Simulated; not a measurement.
# Mg interstitial in AlN: how the atoms around it move

A Mg interstitial in AlN, a crystal with space group P6₃mc: charge state +2, in a supercell of 73 atoms. The atoms were relaxed with r²SCAN.

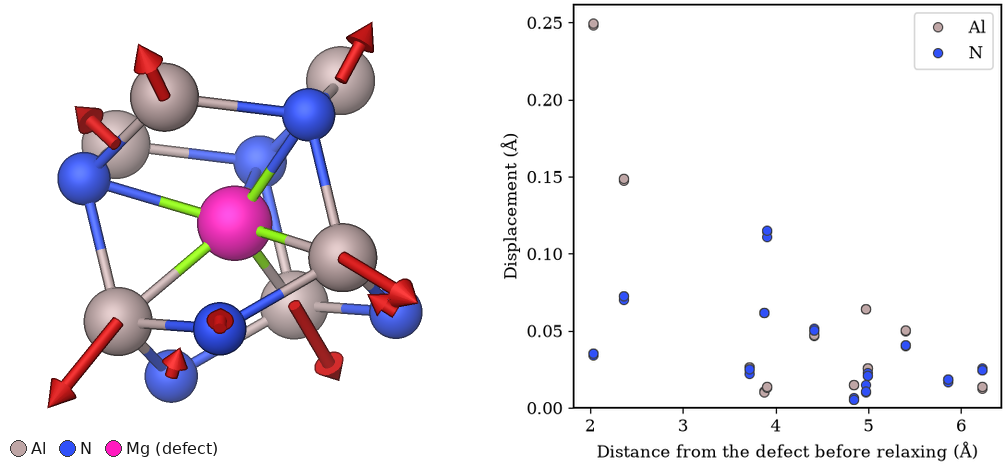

Left: the surroundings of the defect before relaxing, with arrows 6 times as long as the displacements. Right: how far each other atom moves.

The nearest neighbours of the Mg atom are three Al and three N. Some of them move toward it and others away: Al from 2.03 Å to 2.27 Å; N from 2.03 Å to 2.00 Å. Three N from farther out come as near as that, 2.29 Å away. The largest displacement of another atom is 0.25 Å; beyond 4.7 Å, half the shortest distance between a defect and its periodic image, no atom moves by more than 0.07 Å.

The run (relaxation of atoms, r2SCAN, MgAl36N36, 73 atoms, charge +2, k-mesh 1×1×1, cutoff 500 eV) took 75 s on 4 threads of Arm Neoverse V2, shared host.
